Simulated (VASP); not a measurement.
Run report: InAs, single-point calculation

The run: single-point calculation of InAs (P1, 4 atoms in the cell). Method and program: Kohn-Sham DFT of a periodic cell, PBE, VASP PAW PBE potentials, recommended, no spin polarisation (VASP 6.6.1).

The structure derives from a Materials Project entry. It belongs to a series of runs on one base structure; here: mixing = AMIX=0.2; atoms moved at random by about 0.02 A.

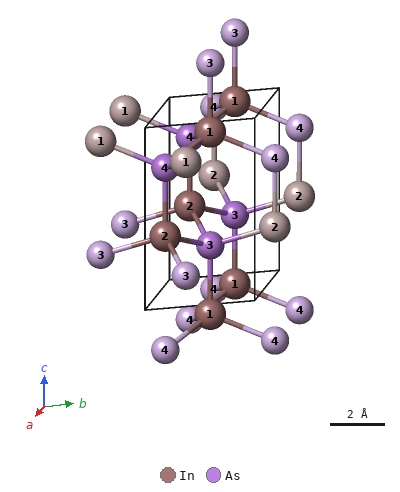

Fig. 1: The structure (ball-and-stick view of the cell of the calculation, repeated 2 × 1 × 1, seen slightly off an axis; neighbours outside the cell are drawn fainter; atoms are numbered from 1 in the order of the input).

## INCAR
```
SYSTEM = InAs
PREC     = Accurate       ! precision mode
ENCUT    = 520            ! plane-wave cutoff, eV
EDIFF    = 1E-6           ! SCF threshold, eV
ISMEAR   = 0              ! smearing method
SIGMA    = 0.02           ! smearing width, eV
LREAL    = .False.        ! projectors in reciprocal space
LASPH    = .True.         ! aspherical terms in the spheres
NELM     = 100            ! most SCF steps
ALGO     = Fast           ! electronic algorithm
ISIF     = 2              ! what is computed and relaxed
LWAVE    = .False.        ! write WAVECAR
LCHARG   = .False.        ! write CHGCAR
GGA      = PE             ! functional
NBANDS   = 26             ! bands
AMIX     = 0.2
```

## KPOINTS
```
Automatic mesh
0
Gamma
  5 5 3
  0 0 0
```

## POSCAR
```
InAs
1.0
    4.3113997005      0.0000000000      0.0000000000
   -2.1556998503      3.7337816665      0.0000000000
    0.0000000000      0.0000000000      7.0887855800
In As
2 2
Direct
    0.3402270000      0.6718400000     -0.0007530000
    0.6676170000      0.3331420000      0.4996960000
    0.3357740000      0.6706420000      0.3763440000
    0.6677550000      0.3346160000      0.8750320000
```

Launch command:
```bash
cat potpaw_PBE.64/In_d/POTCAR potpaw_PBE.64/As/POTCAR > POTCAR
mpirun -np 1 vasp_std > vasp.out
```

## OSZICAR
```
N       E                     dE             d eps       ncg     rms          rms(c)
DAV:   1     0.301003728648E+03    0.30100E+03   -0.16424E+04  1976   0.152E+03
DAV:   2     0.142919301298E+02   -0.28671E+03   -0.27767E+03  2016   0.373E+02
DAV:   3    -0.147326528188E+02   -0.29025E+02   -0.28702E+02  2524   0.132E+02
DAV:   4    -0.158256773663E+02   -0.10930E+01   -0.10905E+01  2304   0.275E+01
DAV:   5    -0.158710323868E+02   -0.45355E-01   -0.45347E-01  3080   0.528E+00    0.626E+00
RMM:   6    -0.155456991981E+02    0.32533E+00   -0.18271E-01  2327   0.314E+00    0.477E+00
RMM:   7    -0.153372694533E+02    0.20843E+00   -0.11873E+00  2892   0.625E+00    0.135E+00
RMM:   8    -0.153168868761E+02    0.20383E-01   -0.10389E-01  2228   0.364E+00    0.617E-01
RMM:   9    -0.153192003575E+02   -0.23135E-02   -0.16647E-02  2548   0.102E+00    0.138E-01
RMM:  10    -0.153198468992E+02   -0.64654E-03   -0.41827E-03  2966   0.485E-01    0.138E-01
RMM:  11    -0.153202044807E+02   -0.35758E-03   -0.11889E-03  2461   0.369E-01    0.803E-02
RMM:  12    -0.153206854515E+02   -0.48097E-03   -0.11279E-03  2603   0.199E-01    0.538E-02
RMM:  13    -0.153205586900E+02    0.12676E-03   -0.38123E-04  2780   0.136E-01    0.193E-02
RMM:  14    -0.153205882768E+02   -0.29587E-04   -0.19437E-04  2555   0.101E-01    0.219E-02
RMM:  15    -0.153205769528E+02    0.11324E-04   -0.35910E-05  2819   0.407E-02    0.151E-02
RMM:  16    -0.153205803825E+02   -0.34297E-05   -0.10658E-05  2452   0.210E-02    0.245E-02
RMM:  17    -0.153205763990E+02    0.39834E-05   -0.15025E-05  2258   0.252E-02    0.298E-02
RMM:  18    -0.153205761221E+02    0.27699E-06   -0.29260E-06  2049   0.124E-02
   1 F= -.15320576E+02 E0= -.15320529E+02  d E =-.936510E-04
```

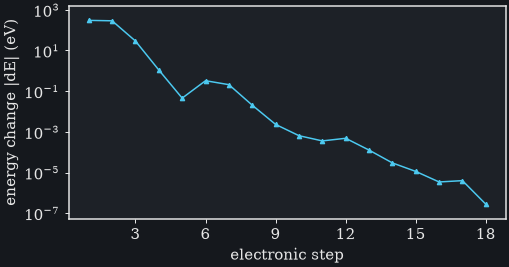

Fig. 2: Convergence of the self-consistent field: energy change |dE| against the electronic step. It takes 18 electronic steps. The density is held fixed in the first few steps, and dE rises again when its update begins.

## Parts of OUTCAR
```
SYSTEM = InAs
   PREC = Accurate
   ENCUT = 520
   EDIFF = 1E-6
   ISMEAR = 0
   LREAL = .False.
   LASPH = .True.
   NELM = 100
   ISIF = 2
   GGA = PE
   AMIX = 0.2

 Found     38 irreducible k-points:

 Following reciprocal coordinates:
            Coordinates               Weight
  0.000000  0.000000  0.000000      1.000000
  0.200000  0.000000  0.000000      2.000000
  0.000000  0.200000  0.000000      2.000000
 -0.200000  0.200000  0.000000      2.000000
  0.400000  0.000000  0.000000      2.000000
  0.000000  0.400000  0.000000      2.000000
   k-points           NKPTS =     38   k-points in BZ     NKDIM =     38   number of bands    NBANDS=     26
   number of dos      NEDOS =    301   number of ions     NIONS =      4
   total plane-waves  NPLWV =  55296
   dimension x,y,z NGX =    32 NGY =   32 NGZ =   54
   dimension x,y,z NGXF=    64 NGYF=   64 NGZF=  108
   ions per type =               2   2
   NGX,Y,Z   is equivalent  to a cutoff of  12.34, 12.34, 12.66 a.u.
   NGXF,Y,Z  is equivalent  to a cutoff of  24.68, 24.68, 25.33 a.u.
 SYSTEM =  InAs
   PREC   = accura    normal or accurate (medium, high low for compatibility)
   ISTART =      0    job   : 0-new  1-cont  2-samecut
   ICHARG =      2    charge: 1-file 2-atom 10-const
   ISPIN  =      1    spin polarized calculation?
   LNONCOLLINEAR =      F non collinear calculations
   LSORBIT =      F    spin-orbit coupling
   LASPH  =      T    aspherical Exc in radial PAW
   ENCUT  =  520.0 eV  38.22 Ry    6.18 a.u.   8.02  8.02 13.18*2*pi/ulx,y,z
   NELM   =    100;   NELMIN=  2; NELMDL= -5     # of ELM steps
   EDIFF  = 0.1E-05   stopping-criterion for ELM
   LREAL  =      F    real-space projection
   EDIFFG = 0.1E-04   stopping-criterion for IOM
   NSW    =      0    number of steps for IOM
   IBRION =     -1    ionic relax: 0-MD 1-quasi-New 2-CG
   NFREE  =      0    steps in history (QN), initial steepest desc. (CG)
   ISIF   =      2    stress and relaxation
   ISYM   =      2    0-nonsym 1-usesym 2-fastsym
   POTIM  = 0.5000    time-step for ionic-motion
   TEBEG  =    0.0;   TEEND  =   0.0 temperature during run
   PSTRESS=    0.0 pullay stress
   NELECT =      36.0000    total number of electrons
   NUPDOWN=      -1.0000    fix difference up-down
   EMIN   =  10.00;   EMAX   =-10.00  energy-range for DOS
   EFERMI =   0.00;   METHOD = LEGACY
   ISMEAR =     0;   SIGMA  =   0.02  broadening in eV -4-tet -1-fermi 0-gaus
   EFERMI_NEDOS =   21; number of points for ismear=-14 and -15
   IALGO  =     68    algorithm
   IMIX   =      4    mixing-type and parameters
     AMIX     =   0.20;   BMIX     =  1.00
     AMIX_MAG =   0.80;   BMIX_MAG =  1.00
  volume/ion in A,a.u.               =      28.53       192.52
  Fermi-wavevector in a.u.,A,eV,Ry     =   1.114455  2.106015 16.898580  1.242011
  Thomas-Fermi vector in A             =   2.251050
   LORBIT       =      0    0 simple, 1 ext, 2 COOP (PROOUT), +10 PAW based schemes
   GGA     = PE    functional components
   LHFCALC =     F    Hartree Fock is set to
   AEXX    =    0.0000 exact exchange contribution
   IVDW    =     0    specifies the selected vdW correction
   LEPSILON=     F    determine dielectric tensor
   LRPA    =     F    only Hartree local field effects (RPA)
 non-spin polarized calculation
 RMM-DIIS sequential band-by-band and
 Gauss-broadening in eV      SIGMA  =   0.02
  energy-cutoff  :      520.00
  volume of cell :      114.11
 maximum number of plane-waves:      3086
   NGX = 17   NGY = 17   NGZ = 27

 number of electron      36.0000006 magnetization

 Free energy of the ion-electron system (eV)
  ---------------------------------------------------
  ext. energy  EPLUGINS =         0.00000000
  ---------------------------------------------------
  free energy    TOTEN  =       -15.32057612 eV

  energy without entropy =      -15.32048247  energy(sigma->0) =      -15.32052930

 E-fermi :   4.2386     XC(G=0):  -8.9435     alpha+bet : -9.7899

 val. band max:        4.2169964990   @ k =   0.0000   0.0000   0.0000
 cond. band min:       4.2602675196   @ k =   0.0000   0.0000   0.0000
 fundamental gap:      0.0432710206
 Fermi energy:         4.2386433314

 k-point     1 :       0.0000    0.0000    0.0000
  band No.  band energies     occupation
      1     -10.2438      2.00000
      2     -10.1358      2.00000
      3     -10.1348      2.00000
      4     -10.1318      2.00000
      5     -10.1178      2.00000
      6     -10.1153      2.00000
      7     -10.0347      2.00000
      8     -10.0345      2.00000
      9     -10.0149      2.00000
     10     -10.0133      2.00000
     11      -7.4651      2.00000
     12      -6.1025      2.00000
     13      -1.3713      2.00000
     14       3.2105      2.00000
     15       3.2746      2.00000
     16       3.9058      2.00000
     17       4.1885      1.99960
     18       4.2170      1.87415
     19       4.2603      0.12625
     20       4.8885      0.00000
     21       7.9629      0.00000
     22       8.0218      0.00000
     23       8.2530      0.00000
     24       9.4557      0.00000
     25       9.5525      0.00000
     26      11.7523      0.00000

 k-point     2 :       0.2000    0.0000    0.0000
  band No.  band energies     occupation
      1     -10.2636      2.00000
      2     -10.1741      2.00000
      3     -10.1242      2.00000
      4     -10.1230      2.00000
      5     -10.1019      2.00000
      6     -10.0981      2.00000
      7     -10.0398      2.00000
      8     -10.0328      2.00000
      9     -10.0224      2.00000
     10     -10.0105      2.00000
     11      -7.1256      2.00000
     12      -5.8791      2.00000
     13      -1.2554      2.00000
     14       1.4392      2.00000
     15       1.6980      2.00000
     16       2.6919      2.00000
     17       3.7337      2.00000
     18       3.8388      2.00000
     19       5.8200      0.00000
     20       6.1705      0.00000
     21       7.9305      0.00000
     22       8.4897      0.00000
     23       8.6140      0.00000
     24       9.7485      0.00000
     25      10.3363      0.00000
     26      10.6640      0.00000

 k-point     3 :       0.0000    0.2000    0.0000
  band No.  band energies     occupation
      1     -10.2631      2.00000
      2     -10.1778      2.00000
      3     -10.1230      2.00000
      4     -10.1196      2.00000
      5     -10.1005      2.00000
      6     -10.0992      2.00000
      7     -10.0397      2.00000
      8     -10.0330      2.00000
      9     -10.0215      2.00000
     10     -10.0117      2.00000
     11      -7.1229      2.00000
     12      -5.8775      2.00000
     13      -1.2602      2.00000
     14       1.4060      2.00000
     15       1.6600      2.00000
     16       2.7274      2.00000
     17       3.7239      2.00000
     18       3.8690      2.00000
     19       5.8308      0.00000
     20       6.1909      0.00000
     21       7.9644      0.00000
     22       8.5002      0.00000
     23       8.5858      0.00000
     24       9.7920      0.00000
     25      10.3320      0.00000
     26      10.6110      0.00000

 k-point     4 :      -0.2000    0.2000    0.0000
  band No.  band energies     occupation
      1     -10.2634      2.00000
      2     -10.1754      2.00000
      3     -10.1236      2.00000
      4     -10.1220      2.00000
      5     -10.1012      2.00000
      6     -10.0986      2.00000
      7     -10.0398      2.00000
      8     -10.0327      2.00000
      9     -10.0220      2.00000
     10     -10.0111      2.00000
     11      -7.1246      2.00000
     12      -5.8783      2.00000
     13      -1.2577      2.00000
     14       1.4221      2.00000
     15       1.6844      2.00000
     16       2.7072      2.00000
     17       3.7307      2.00000
     18       3.8522      2.00000
     19       5.8234      0.00000
     20       6.1793      0.00000
     21       7.9434      0.00000
     22       8.4968      0.00000
     23       8.5986      0.00000
     24       9.7626      0.00000
     25      10.3301      0.00000
     26      10.6490      0.00000

 k-point     5 :       0.4000    0.0000    0.0000
  band No.  band energies     occupation
      1     -10.2918      2.00000
      2     -10.2379      2.00000
      3     -10.1101      2.00000
      4     -10.1088      2.00000
      5     -10.0788      2.00000
      6     -10.0708      2.00000
      7     -10.0481      2.00000
      8     -10.0330      2.00000
      9     -10.0222      2.00000
     10     -10.0045      2.00000
     11      -6.3422      2.00000
     12      -5.5577      2.00000
     13      -1.4511      2.00000
     14      -0.3599      2.00000
     15       0.8098      2.00000
     16       2.0742      2.00000
     17       2.6782      2.00000
     18       3.3104      2.00000
     19       5.8911      0.00000
     20       6.2517      0.00000
     21       7.9323      0.00000
     22       8.9180      0.00000
     23       9.0845      0.00000
     24      10.3503      0.00000
     25      11.2619      0.00000
     26      12.1134      0.00000

 k-point     6 :       0.0000    0.4000    0.0000
  band No.  band energies     occupation
      1     -10.2906      2.00000
      2     -10.2417      2.00000
      3     -10.1073      2.00000
      4     -10.1058      2.00000
      5     -10.0759      2.00000
      6     -10.0734      2.00000
      7     -10.0474      2.00000
      8     -10.0327      2.00000
      9     -10.0223      2.00000
     10     -10.0055      2.00000
     11      -6.3257      2.00000
     12      -5.5588      2.00000
     13      -1.4754      2.00000
     14      -0.4212      2.00000
     15       0.8219      2.00000
     16       2.0950      2.00000
     17       2.6404      2.00000
     18       3.3297      2.00000
     19       5.9343      0.00000
     20       6.2962      0.00000
     21       7.9657      0.00000
     22       8.9085      0.00000
     23       9.0854      0.00000
     24      10.3706      0.00000
     25      11.2540      0.00000
     26      12.1165      0.00000

 [... further k-points ...]

------------------------ aborting loop because EDIFF is reached ----------------------------------------

  FORCE on cell =-STRESS in cart. coord.  units (eV):
  Direction    XX          YY          ZZ          XY          YZ          ZX
  --------------------------------------------------------------------------------------
  -------------------------------------------------------------------------------------
  Total        1.4334739      1.9144239      1.1893573     -0.1049348      0.0057488     -0.1001853
  in kB       20.1261786     26.8787859     16.6987462     -1.4732992      0.0807137     -1.4066154
  external PRESSURE =      21.2345703 kB  Pullay stress =       0.0000000 kB

 VOLUME and BASIS-vectors are now :
 -----------------------------------------------------------------------------
  energy-cutoff  :      520.00
  volume of cell :      114.11
      direct lattice vectors                 reciprocal lattice vectors
     4.311399700  0.000000000  0.000000000     0.231943236  0.133912490  0.000000000
    -2.155699850  3.733781667  0.000000000     0.000000000  0.267824980  0.000000000
     0.000000000  0.000000000  7.088785580     0.000000000  0.000000000  0.141067887

 POSITION                                       TOTAL-FORCE (eV/Angst)
 -----------------------------------------------------------------------------------
      0.01857      2.50850      7.08345        -0.108412     -0.085492      0.151131
      2.16021      1.24388      3.54224        -0.027159      0.097762      0.098322
      0.00195      2.50403      2.66782         0.026833     -0.103918     -0.174331
      2.15763      1.24938      6.20291         0.108739      0.091648     -0.075122
 -----------------------------------------------------------------------------------
    total drift:                               -0.000035     -0.000062      0.001179

  FREE ENERGIE OF THE ION-ELECTRON SYSTEM (eV)
  ---------------------------------------------------
  free  energy   TOTEN  =       -15.3205761221 eV

  energy  without entropy=      -15.3204824711  energy(sigma->0) =      -15.32052930
```

## CONTCAR
```
InAs
   1.00000000000000
     4.3113997005000000    0.0000000000000000    0.0000000000000000
    -2.1556998503000000    3.7337816665000001    0.0000000000000000
     0.0000000000000000    0.0000000000000000    7.0887855799999997
  In              As
     2     2
Direct
     0.3402269999999987    0.6718400000000031    0.9992469999999969
     0.6676169999999999    0.3331420000000023    0.4996960000000001
     0.3357740000000007    0.6706420000000008    0.3763440000000031
     0.6677549999999997    0.3346159999999969    0.8750319999999974

  0.00000000E+00  0.00000000E+00  0.00000000E+00
  0.00000000E+00  0.00000000E+00  0.00000000E+00
  0.00000000E+00  0.00000000E+00  0.00000000E+00
  0.00000000E+00  0.00000000E+00  0.00000000E+00
```

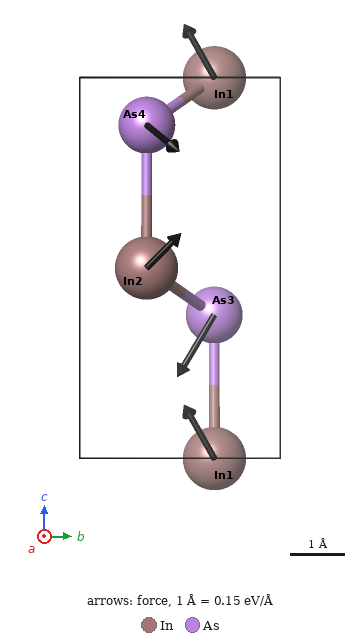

Fig. 3: Forces on the atoms as black arrows (ball-and-stick view of the cell of the calculation, along the a axis; atoms are numbered from 1 in the order of the input). The largest act on As3 (0.20 eV/Å); In1 (0.20 eV/Å); As4 (0.16 eV/Å); In2 (0.14 eV/Å). The geometry is not a stationary point of this energy.

## Summary

| quantity | value |
| --- | --- |
| outcome | converged |
| space group (tolerance 0.01 Å) | P1 (1) |
| electrons treated | 36 |
| free energy | −15.3206 eV |
| Fermi energy | 4.239 eV |
| gap on the k-point mesh | 0.04 eV |
| pressure | 2.12 GPa |
| largest force (length of the vector) | 0.205 eV/Å |
| hardware | 1 thread of AMD EPYC (Zen 4), 64 GiB of memory available, shared host |
| wall time | 98 s |
| peak memory | 0.25 GiB |
